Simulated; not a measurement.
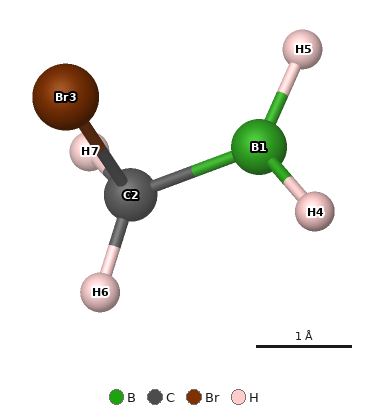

*The structure as given in the input (ball-and-stick view, seen at a tilt; atoms are numbered from 1 in the order of the input).*

Bond lengths as drawn: Br–C 1.99 Å, B–C 1.55 Å, B–H 1.19 Å and C–H 1.09 Å.

## Single-point calculation, with input and output: CH4BBr

System: CH4BBr.
Method: RKS r2SCAN-D4/def2-TZVPP.

The geometry comes from this level: PBE0-D4/def2-TZVP.

The program's output:
```
Functional definition: r2SCAN
  name "r2SCAN"
  cite "Furness, Kaplan, Ning, Perdew & Sun, J. Phys. Chem. Lett. 11, 8208 (2020) doi:10.1021/acs.jpclett.0c02405"
  cite "Furness, Kaplan, Ning, Perdew & Sun, J. Phys. Chem. Lett. 11, 9248 (2020) doi:10.1021/acs.jpclett.0c03077"
  parent r2scan
  parameter k0 = 0.174
  parameter k1 = 0.065
  parameter a1 = 4.9479
  exchange = r2scan_x(k0 = k0, k1 = k1, a1 = a1)
  correlation = r2scan_c
961 factors; their error is unknown
mean field evaluation 1: about -71813.1334 eV, gradient 6.3e1 eV
mean field evaluation 2: about -71795.0375 eV, gradient 9.8e1 eV
mean field evaluation 4: about -71823.3569 eV, gradient 3.6e0 eV
mean field evaluation 8: about -71823.3892 eV, gradient 5.5e-2 eV
mean field evaluation 16: about -71823.3514 eV, gradient 4.9e-5 eV
mean field -71823.35140576 eV, -2639.4594805457 hartree, gradient 4.9e-5 eV, S^2 0.000000; 0 other end points of the search recorded, 0 dependent functions left out
reference -71823.35141691 eV, -2639.4594809555 hartree; 25, 25 occupied and 141, 141 virtual orbitals, 961 factors
Total energy: -71823.37689680 eV, -2639.4604173240 hartree
```

This output came from the following input.

Input file:
```yaml
crystal:
  periodic: [false, false, false]
  atoms:
    - {symbol: B, position_ang: [-0.201911, -0.817309, -0.181152]}
    - {symbol: C, position_ang: [0.470233, 0.498751, 0.300845]}
    - {symbol: Br, position_ang: [-1.165754, 1.262445, -0.530498]}
    - {symbol: H, position_ang: [0.069635, -1.248768, -1.260171]}
    - {symbol: H, position_ang: [-0.928706, -1.405639, 0.560342]}
    - {symbol: H, position_ang: [1.312451, 0.923486, -0.236462]}
    - {symbol: H, position_ang: [0.444054, 0.787033, 1.347094]}
basis:
  gaussian: {orbitals: def2-TZVPP}
hamiltonian: {xc: r2scan, dispersion: d4}
```

Command:
```bash
dft run in.yaml --threads 2 --pin off --events-out ev --progress --plain --max-ram 4352MiB
```

Summary:

- outcome: converged
- total energy: −71823.3769 eV
- mean-field energy: −71823.3514 eV
- dispersion energy: −0.0255 eV
- SCF solution under orbital rotations: stable
- hardware: 2 threads of Arm Neoverse V1, 95 GiB of memory available, shared host
- wall time: 4.5 s (CPU time 8.5 s)
- peak memory: 0.19 GiB
